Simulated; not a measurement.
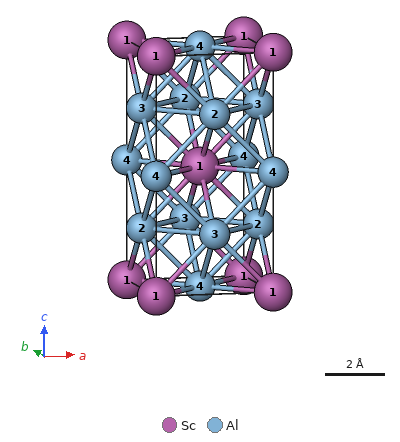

The structure (ball-and-stick view of the cell 2 times as large as that of the calculation, set on its symmetry axes, seen slightly off an axis; atoms are numbered from 1 in the order of the input).

# Single-point calculation, with input and output: ScAl3

ScAl3 (I4/mmm, 4 atoms in the cell), computed with DFT, r2SCAN, plane waves, PAW, no spin polarisation.

The structure derives from a Materials Project entry. Figures and captions count atoms from 1; the log counts them from 0 in places.

The input:
```yaml
crystal:
  lattice:
    - [-2.0596846808, 2.0596846808, 4.1404059487]
    - [2.0596846808, -2.0596846808, 4.1404059487]
    - [2.0596846808, 2.0596846808, -4.1404059487]
  atoms:
    - { symbol: Sc, position: [0.0, 0.0, 0.0] }
    - { symbol: Al, position: [0.75, 0.25, 0.5] }
    - { symbol: Al, position: [0.25, 0.75, 0.5] }
    - { symbol: Al, position: [0.5, 0.5, 0.0] }
basis:
  ecutwfc: 500
kpoints:
  mp_grid: { grid: [18, 18, 18] }
hamiltonian:
  xc: r2scan
scf:
  occupations: { method: cold, width: 0.01 }
output:
  forces: true
  eigenvalues: true
  stress: true
```

Machine: 1 thread of Intel Xeon @ 2.50GHz (Skylake/Cascade Lake), 32 GiB of memory available, shared host.

Launched with:
```bash
dft run input.yaml --threads 1 --pin off --max-ram 2560MiB --backend cpu --events-out ev --progress --plain --runs-dir out
```

The program's output:
```
Engine: dft, x86_64-unknown-linux-gnu
Pseudopotentials: kind: paw
Pseudopotential: Sc, paw, valence charge 11, recommended cutoff 500 eV (meta_gga), Sc.paw
Pseudopotential: Al, paw, valence charge 3, recommended cutoff 500 eV (meta_gga), Al.paw
Functional definition: r2SCAN
  parameter k0 = 0.174
  parameter k1 = 0.065
  parameter a1 = 4.9479
  exchange = r2scan_x(k0 = k0, k1 = k1, a1 = a1)
  correlation = r2scan_c
Crystal: 4 atoms, lattice volume = 70.259 Å³
Basis set: ecut = 500 eV, 1791 PW (Γ), exchange–correlation on 160×160×160 points (64 copies of the dense FFT grid, shifted against one another)
Bands: 14, of which v1, the nominal top of the filled ones, is band 10 counted from 1 (9 counted from 0)
Symmetry: 16 space group operations
Space group: I4/mmm (ITA 139), of the structure as read, at distance tolerance 4.1e-5 Å
k-points: 480 of 5832
Non-local potential: Sc, projectors of the file, l = 0: 3, l = 1: 2, l = 2: 3, l = 3: 1
Non-local potential: Al, projectors of the file, l = 0: 2, l = 1: 2, l = 2: 1
PAW form: soft (Blöchl's): semilocal exchange-correlation on the pseudo side does not see the compensation charge
PAW frozen core: Sc, regenerated for the run's functional (the file was generated under x = pbe(κ = 0.804, μ = 0.2195149727645171), c = pbe(β = 0.06672455060314922))
PAW frozen core: Al, regenerated for the run's functional (the file was generated under x = pbe(κ = 0.804, μ = 0.2195149727645171), c = pbe(β = 0.06672455060314922))
PAW one-centre angular grid: Sc, 590 points (default); XC on 160 Gauss nodes
PAW one-centre angular grid: Al, 302 points (default); XC on 160 Gauss nodes
Initial density: superposition of atomic densities (neutral atoms: chi_scale 0, normalization atom), corrected by the library's trained network
Initial wavefunctions: pseudopotential atomic-orbital guess
Functional: x = r2scan, c = r2scan; τ floored in thin density (d = 2e-4 eV/Å³)
SCF iter   1: F=—  HF=-3763.167544 eV  |F-HF|=—  |Δ(HF+E_count)|=         —  Δρ=8.42e-3  dr2=6.61e-2  dr2_τ=1.82e-2  ethr=1.77e-3  ⟨swp⟩=6.3  Hψ=43142  notcnv=0
preconditioner: auto → Kerker (q_TF=auto, 2.213 Å⁻¹)  [metal: Δε(μ)=0.003 eV  Ē_g=5.733 eV  σ=0.010 eV  W_gap=0.22  n_scr=14 (ndim 8)  ℏωp=15.3 eV  f_vac=0.000  D(μ)=2.67/eV (n_scr^D=14)]
SCF iter   2: F=—  HF=-3763.218984 eV  |F-HF|=—  |Δ(HF+E_count)|=   5.14e-2  S|Δr|=    0.00e0  Δρ=3.33e-3  dr2=9.90e-3  dr2_τ=5.71e-4  ethr=3.31e-4  ⟨swp⟩=2.1  Hψ=16579  notcnv=0  defer=178
SCF iter   3: F=—  HF=-3763.217948 eV  |F-HF|=—  |Δ(HF+E_count)|=   1.04e-3  S|Δr|=    0.00e0  Δρ=1.40e-3  dr2=1.66e-3  dr2_τ=5.20e-5  ethr=4.95e-5  ⟨swp⟩=2.6  Hψ=11163  notcnv=0  defer=178
SCF iter   4: F=—  HF=-3763.217841 eV  |F-HF|=—  |Δ(HF+E_count)|=   1.07e-4  S|Δr|=    0.00e0  Δρ=2.63e-4  dr2=6.37e-5  dr2_τ=8.73e-7  ethr=8.29e-6  ⟨swp⟩=3.0  Hψ=11116  notcnv=0  defer=178
SCF iter   5: F=—  HF=-3763.217835 eV  |F-HF|=—  |Δ(HF+E_count)|=   6.16e-6  S|Δr|=    0.00e0  Δρ=4.98e-5  dr2=1.67e-6  dr2_τ=8.63e-8  ethr=3.18e-7  ⟨swp⟩=2.7  Hψ=11162  notcnv=0  defer=178
SCF iter   6: F=—  HF=-3763.217836 eV  |F-HF|=—  |Δ(HF+E_count)|=   5.13e-7  S|Δr|=    0.00e0  Δρ=1.01e-5  dr2=1.08e-7  dr2_τ=1.22e-9  ethr=8.37e-9  ⟨swp⟩=2.2  Hψ=9381  notcnv=0  defer=178
SCF iter   7: F=-3763.217836 eV  HF=-3763.217836 eV  |F-HF|=6.06e-10  |Δ(HF+E_count)|=   2.28e-8  S|Δr|=    0.00e0  Δρ=2.00e-6  dr2=4.34e-9  dr2_τ=2.61e-10  ethr=5.00e-10  ⟨swp⟩=5.5  Hψ=23598  notcnv=0
SCF 1 converged in 7 iterations: F = -3763.217836 eV  dr2 = 4.34e-9
  greatest PAW one-centre occupation: 0.998 electrons in one spin orbital (limit 2), on the Sc atom at site 0 (counted from 0), in its partial waves of l = 1
```

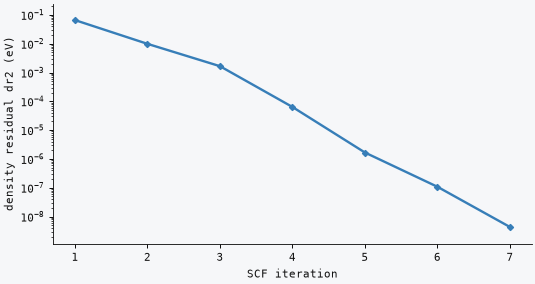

Convergence of the self-consistent field: density residual dr2 against the SCF iteration. The residual falls at every step.

```
SCF converged after 7 iterations
Stability not checked: this state was not tested for a lower state beside it, because cold or Methfessel-Paxton smearing, or corrected tetrahedra, fill the levels in a way that the test cannot read (fill_not_monotonic; see scf.lower_state_search)
Free energy (F): -3763.217836 eV
Harris-Foulkes:  -3763.217836 eV  (|F-HF|=6.06e-10)
Internal energy: -3763.217810 eV  (E = F + TS)
E sigma→0 (E₀):  -3763.217827 eV
Entropy (-TS):   -0.000026 eV (-0.006 meV/atom)
Fermi energy:    8.745841 eV
--- Per-component energies (eV) ---
  E_band       = -145.427919
  E_kinetic    = 332.019209
  E_local      = -1004.934503  (includes V_loc(G=0)·N_el)
  E_nonlocal   = 111.360109
  E_hartree    = 385.929334
  E_xc         = -211.180247
  E_vxc        = -236.005675  (∫ρ·V_xc dr)
  E_paw        = -2383.934674  (= ΣΔE_a)
  E_vpaw       = -132.565815  (= ΣTr[D̂ρ^β])
  E_aug_tail   = 0.000002  (compensation charges beyond the density's cutoff)
  E_vtau       = 12.838377  (kinetic-family band-sum trace: ∫τ·v_τ [+ j·A + Jᵃ·Aᵃ] dr)
  E_ewald      = -992.058223
  E_core_change = -0.418816  (= ΣΔE_core)
  E_smearing   = -0.000026  (= −TS)
  E_closure    = -0.000000  (closes the sum)
  Σ components = -3763.217836   (vs F -3763.217836, Δ=0.00e0)
--- Forces (eV/Å), atoms counted from 1 ---
  atom   1  Sc    -0.00000000     0.00000000     0.00000000
  atom   2  Al     0.00000000     0.00000000     0.00000000
  atom   3  Al    -0.00000000     0.00000000    -0.00000000
  atom   4  Al     0.00000000     0.00000000     0.00000000
  max |Σ_I F_I| component: 6.94e-18 eV/Å
--- Stress (GPa, compression-positive) ---
       -3.408228       0.000000       0.000000
        0.000000      -3.408228      -0.000000
        0.000000      -0.000000       6.344319
  P = ⅓ Tr σ = -0.1574 GPa (-1.574 kbar)
--- Band table (eV; the first three rows and the last of 480) ---
  k-point 0: bands = ["-42.3795", "-20.0974", "-20.0757", "-20.0757", "-1.4978", "6.7413", "6.7673", "7.2032", "7.2032", "7.4342", "9.8659", "9.8659", "10.0666", "10.3189"]
  k-point 1: bands = ["-42.3794", "-20.0974", "-20.0766", "-20.0764", "-1.4383", "6.5469", "6.7854", "6.9639", "7.3145", "7.4043", "9.3413", "10.0362", "10.3843", "10.6464"]
  k-point 2: bands = ["-42.3792", "-20.0972", "-20.0793", "-20.0786", "-1.2608", "6.2021", "6.4448", "6.9056", "7.0368", "7.6888", "8.5539", "10.4496", "10.8968", "10.9300"]
  k-point 479: bands = ["-42.3793", "-20.1062", "-20.0769", "-20.0769", "0.4325", "1.2276", "6.3208", "7.0276", "7.0276", "8.7399", "10.1784", "10.1784", "10.6473", "12.5969"]
```

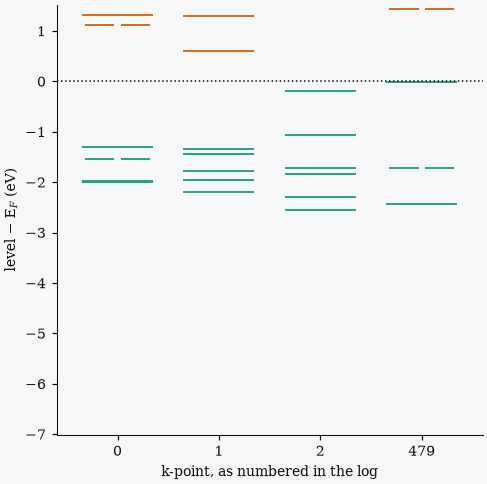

Kohn–Sham levels near the Fermi level (dotted) at the few k-points that the log prints; levels within 0.02 eV of each other stand side by side. The system is metallic on the full mesh.

Key numbers:

| quantity | value |
| --- | --- |
| outcome | converged |
| space group (tolerance 0.01 Å) | I4/mmm (139) |
| electrons treated | 20 |
| free energy | −3763.2178 eV |
| Fermi energy | 8.746 eV |
| gap on the k-point mesh | none (metallic) |
| pressure | −0.16 GPa |
| largest force (length of the vector) | under 0.001 eV/Å |
| wall time | 67 s |
| peak memory | 1.1 GiB |

Notes:

Settings chosen away from the usual ones: scf.occupations.method set to cold (from gaussian); scf.occupations.width set to 0.01 (from 0.15).
